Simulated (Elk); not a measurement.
**BaF2 (Fm-3m): ε∞ against volume**

The cell of BaF2 (Fm-3m) is scaled evenly and the response computed anew at each volume, on one mesh. The atoms keep their fractional positions.

Cell: a, b, c = 4.384, 4.384, 4.384 Å (primitive vectors), 3 atoms.

Method: Elk 11.2.3 (patched build), PBE, independent particles, k-mesh 8×8×8, Lorentzian half width 0.15 eV.

Launch of the response step: `OMP_NUM_THREADS=4 elk`. The series took 1.8 min in all, its band step included, on 4 threads of Arm Neoverse V1 (shared host).

```
V/V₀  V (Å³, primitive cell)      ε∞
0.94                   56.01  2.5219
0.96                   57.20  2.4984
0.98                   58.39  2.4760
1.00                   59.58  2.4544
1.02                   60.78  2.4336
1.04                   61.97  2.4136
1.06                   63.16       ?
```

For small changes the quantity should be close to linear in ln V.

Working, on the rows shown:

| x = ln(V/V₀) | y = ε∞ |
| --- | --- |
| -0.0618754 | 2.5219 |
| -0.040822 | 2.4984 |
| -0.0202027 | 2.476 |
| 0 | 2.4544 |
| 0.0198026 | 2.4336 |
| 0.0392207 | 2.4136 |

Means: x̄ = -0.010646, ȳ = 2.4663. Σ(x − x̄)(y − ȳ) = -0.00766, Σ(x − x̄)² = 0.007154. Slope = -0.00766 / 0.007154 = -1.071; intercept = ȳ − slope · x̄ = 2.4549. The line misses the rows shown by at most 0.00073.

Question: What does the fit predict for the withheld row, and how well does it do?

Answer: At x = 0.058269 the line gives y = 2.3925. The run gave 2.3943, so the extrapolation is off by 0.0018, 1.4 % of the range in the table.

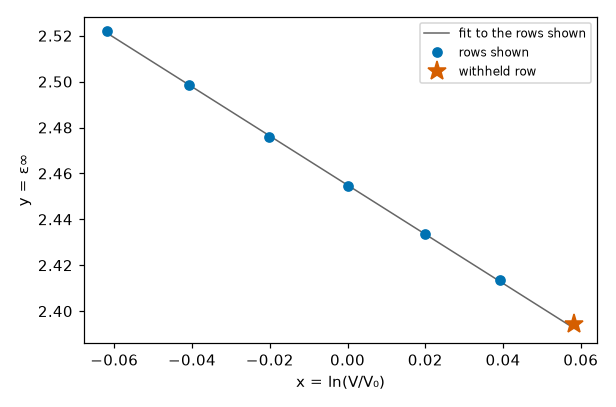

Between the rows on either side of x = 0 the slope is (2.4336 − 2.476) / (0.019803 − (-0.020203)) = -1.06. So d ln ε∞/d ln V = -0.43 at V₀: ε∞ rises under slight compression. Fixed polarisabilities with Lorentz local fields (Clausius-Mossotti) would give −(ε − 1)(ε + 2)/3ε = -0.88, so the polarisability itself falls as the cell is compressed. Excitons are left out and so are local fields; PBE gaps are as a rule too small. The values come from a sum over the points of one k-mesh and carry its error, which grows as the direct gap shrinks. Spin-orbit coupling is left out.

[Logs are printed without paths, hosts, clocks, repeated set-up lines and the standing remarks that a program may print on its own settings, such as how far it seeks lower states.]
